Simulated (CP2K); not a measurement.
**HBS (hydrogen boron sulfide): HF/3-21G**

What is the energy change on altering one bond length of HBS (hydrogen boron sulfide) at HF/3-21G? 

The calculation is run with CP2K 2026.2.

10 further runs of the same task are left out: 8 that didn't finish, 2 set aside as unsound or not needed.

**Measured values to compare with.**

From NIST CCCBDB, for the gas: dipole moment 1.3 D.

The runs below are set against these values where they give the same quantity.

## Step 1: The structure to begin with

The species is HBS (3 atoms), meant as a singlet with charge 0. SMILES: `B=S`. The shape is that of a PBE0-D4/def2-TZVP optimisation.

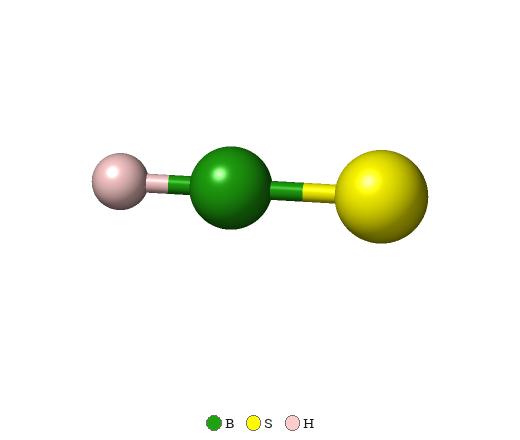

The structure, seen from a chosen angle (boron green, sulfur yellow, hydrogen pink).

## Step 2: A single-point energy at HF/3-21G

run.inp reads:

```
&global
    project run
    run_type ENERGY
    print_level MEDIUM
&end global

&force_eval
    method QUICKSTEP
    &dft
        basis_set_file_name ./3_21g.basis
        potential_file_name POTENTIAL
        &qs
            method GAPW
            eps_default 1.0E-10
        &end qs
        &mgrid
            cutoff 280
            rel_cutoff 50
            ngrids 4
        &end mgrid
        &poisson
            periodic NONE
            poisson_solver MULTIPOLE
        &end poisson
        &scf
            scf_guess ATOMIC
            eps_scf 1.0E-07
            max_scf 80
            added_mos 3
            &diagonalization
                algorithm STANDARD
            &end diagonalization
            &mixing
                method DIRECT_P_MIXING
                alpha 0.4
            &end mixing
        &end scf
        &xc
            &xc_functional NONE
            &end xc_functional
            &hf
                fraction 1
                &screening
                    eps_schwarz 1.0E-10
                &end screening
                &memory
                    max_memory 1050
                &end memory
            &end hf
        &end xc
        &print
            &moments
                periodic F
                reference COM
                max_moment 1
            &end moments
            &mo ON
                energies T
                occupation_numbers T
                ndigits 6
                &each
                    qs_scf 0
                &end each
                add_last NUMERIC
            &end mo
            &lowdin ON
            &end lowdin
            &hirshfeld OFF
            &end hirshfeld
        &end print
    &end dft
    &subsys
        &cell
            abc 7.8 7.3 9.7
            periodic NONE
        &end cell
        &coord
            B     -0.038660    -0.014560     0.134750
            S      0.399170     0.147640    -1.393290
            H     -0.360510    -0.133080     1.258530
        &end coord
        &topology
            &center_coordinates
            &end center_coordinates
        &end topology
        &kind B
            basis_set 3-21G
            potential ALL
            lebedev_grid 194
            radial_grid 100
        &end kind
        &kind S
            basis_set 3-21G
            potential ALL
            lebedev_grid 194
            radial_grid 100
        &end kind
        &kind H
            basis_set 3-21G
            potential ALL
            lebedev_grid 194
            radial_grid 100
        &end kind
    &end subsys
&end force_eval
```

The run is started by

```sh
$ OMP_NUM_THREADS=1 cp2k.psmp -i run.inp > run.out 2>&1
```

Output:

```text
CP2K| version string:                                       CP2K version 2026.2
[...]
 GLOBAL| Method name                                                        CP2K
[...]
 GLOBAL| Run type                                                         ENERGY
[...]
 DFT| Spin restricted Kohn-Sham (RKS) calculation                            RKS
 DFT| Multiplicity                                                             1
[...]
 DFT| Charge                                                                   0
[...]
 QS| Method:                                                                GAPW
[...]
 QS| Density cutoff [a.u.]:                                                140.0
[...]
 QS| Relative density cutoff [a.u.]:                                        25.0
[...]
                             - Atoms:                                          3
[...]
                             - Spherical basis functions:                     24
[...]
 Number of electrons:                                                         22
[...]
     1 P_Mix/Diag. 0.40E+00    0.4     0.74790332      -420.9401901899 -4.21E+02
[...]
    16 DIIS/Diag.  0.12E-06    0.1     0.00000007      -420.6983642259 -3.41E-13
  *** SCF run converged in    16 steps ***
[...]
  Overlap energy of the core charge distribution:               0.00002279132078
  Self energy of the core charge distribution:               -189.60630389651635
  Core Hamiltonian energy:                                   -232.39217213042821
  Hartree energy:                                              55.74424980906780
  Exchange-correlation energy:                                  0.00000000000000
  Hartree-Fock Exchange energy:                               -29.18886052999388
[...]
                     Mulliken Population Analysis
 #  Atom  Element  Kind  Atomic population                           Net charge
       1     B        1          4.961978                              0.038022
       2     S        2         16.085789                             -0.085789
       3     H        3          0.952233                              0.047767
 # Total charge                             22.000000                  0.000000
[...]
  Dipole moment [Debye]
    X= -0.6731875E+00 Y= -0.2503734E+00 Z=  0.2326489E+01  Total=      2.4348347
 ENERGY| Total FORCE_EVAL ( QS ) energy [hartree]           -420.698364225872695
[...]
```

Run time: 2.7 s. Hardware: 1 thread of Arm Neoverse V1, shared host; peak memory 0.34 GiB.

## Step 3: The distorted shape, same level

qs.inp reads:

```
&GLOBAL
   PROJECT qs
   RUN_TYPE ENERGY
   PRINT_LEVEL MEDIUM
&END GLOBAL

&FORCE_EVAL
   METHOD QUICKSTEP
   &DFT
      BASIS_SET_FILE_NAME ./3_21g.basis
      POTENTIAL_FILE_NAME POTENTIAL
      &QS
         METHOD GAPW
         EPS_DEFAULT 1.0E-10
      &END QS
      &MGRID
         CUTOFF 280
         REL_CUTOFF 50
         NGRIDS 4
      &END MGRID
      &POISSON
         PERIODIC NONE
         POISSON_SOLVER MULTIPOLE
      &END POISSON
      &SCF
         SCF_GUESS ATOMIC
         EPS_SCF 1.0E-07
         MAX_SCF 80
         ADDED_MOS 5
         &DIAGONALIZATION
            ALGORITHM STANDARD
         &END DIAGONALIZATION
         &MIXING
            METHOD DIRECT_P_MIXING
            ALPHA 0.4
         &END MIXING
      &END SCF
      &XC
         &XC_FUNCTIONAL NONE
         &END XC_FUNCTIONAL
         &HF
            FRACTION 1
            &SCREENING
               EPS_SCHWARZ 1.0E-10
            &END SCREENING
            &MEMORY
               MAX_MEMORY 1050
            &END MEMORY
         &END HF
      &END XC
      &PRINT
         &MOMENTS
            PERIODIC F
            REFERENCE COM
            MAX_MOMENT 1
         &END MOMENTS
         &MO ON
            ENERGIES T
            OCCUPATION_NUMBERS T
            NDIGITS 6
            &EACH
               QS_SCF 0
            &END EACH
            ADD_LAST NUMERIC
         &END MO
         &LOWDIN ON
         &END LOWDIN
         &HIRSHFELD OFF
         &END HIRSHFELD
      &END PRINT
   &END DFT
   &SUBSYS
      &CELL
         ABC 7.8 7.3 9.8
         PERIODIC NONE
      &END CELL
      &COORD
         B      0.009618     0.003218    -0.033820
         S      0.447448     0.165418    -1.561860
         H     -0.360510    -0.133080     1.258530
      &END COORD
      &TOPOLOGY
         &CENTER_COORDINATES
         &END CENTER_COORDINATES
      &END TOPOLOGY
      &KIND B
         BASIS_SET 3-21G
         POTENTIAL ALL
         LEBEDEV_GRID 194
         RADIAL_GRID 100
      &END KIND
      &KIND S
         BASIS_SET 3-21G
         POTENTIAL ALL
         LEBEDEV_GRID 194
         RADIAL_GRID 100
      &END KIND
      &KIND H
         BASIS_SET 3-21G
         POTENTIAL ALL
         LEBEDEV_GRID 194
         RADIAL_GRID 100
      &END KIND
   &END SUBSYS
&END FORCE_EVAL
```

The run is started by

```sh
$ OMP_NUM_THREADS=1 cp2k.psmp -i qs.inp > qs.out 2>&1
```

Output:

```text
CP2K| version string:                                       CP2K version 2026.2
[...]
 GLOBAL| Method name                                                        CP2K
[...]
 GLOBAL| Run type                                                         ENERGY
[...]
 DFT| Spin restricted Kohn-Sham (RKS) calculation                            RKS
 DFT| Multiplicity                                                             1
[...]
 DFT| Charge                                                                   0
[...]
 QS| Method:                                                                GAPW
[...]
 QS| Density cutoff [a.u.]:                                                140.0
[...]
 QS| Relative density cutoff [a.u.]:                                        25.0
[...]
                             - Atoms:                                          3
[...]
                             - Spherical basis functions:                     24
[...]
 Number of electrons:                                                         22
[...]
     1 P_Mix/Diag. 0.40E+00    0.4     0.69984420      -420.8664984792 -4.21E+02
[...]
    16 DIIS/Diag.  0.86E-07    0.1     0.00000003      -420.6832950108  1.71E-13
  *** SCF run converged in    16 steps ***
[...]
  Overlap energy of the core charge distribution:               0.00001538448932
  Self energy of the core charge distribution:               -189.60630389651635
  Core Hamiltonian energy:                                   -232.51140154920608
  Hartree energy:                                              55.84338362165806
  Exchange-correlation energy:                                  0.00000000000000
  Hartree-Fock Exchange energy:                               -29.13558076621283
[...]
                     Mulliken Population Analysis
 #  Atom  Element  Kind  Atomic population                           Net charge
       1     B        1          4.989490                              0.010510
       2     S        2         16.123219                             -0.123219
       3     H        3          0.887291                              0.112709
 # Total charge                             22.000000                 -0.000000
[...]
  Dipole moment [Debye]
    X= -0.6587691E+00 Y= -0.2449246E+00 Z=  0.2276413E+01  Total=      2.3824401
 ENERGY| Total FORCE_EVAL ( QS ) energy [hartree]           -420.683295010843210
[...]
```

It took 2.7 s on 1 thread of Arm Neoverse V1, shared host; peak memory 0.34 GiB.

## Step 4: Outcome

At HF/3-21G:

| quantity | value |
| --- | --- |
| first shape: total energy | -420.69836 Eh |
| first shape: dipole moment | 2.43 D |
| first shape: HOMO energy | -11.13 eV |
| first shape: LUMO energy | 2.44 eV |
| first shape: HOMO–LUMO gap | 13.57 eV |
| distorted shape: total energy | -420.68330 Eh |
| distorted shape: dipole moment | 2.38 D |
| distorted shape: HOMO energy | -11.19 eV |
| distorted shape: LUMO energy | 2.41 eV |
| distorted shape: HOMO–LUMO gap | 13.60 eV |
| energy change with the B1–H3 bond stretched from 1.175 to 1.351 Å | 0.410 eV |

**Reading.** With the B1–H3 bond stretched from 1.175 to 1.351 Å the energy rises by 0.41 eV (9.5 kcal/mol). The first shape isn't relaxed at this level, so the change isn't measured from a minimum. The measured dipole moment is 1.30 D (NIST CCCBDB); the computed value is 1.13 D (87 %) too high.
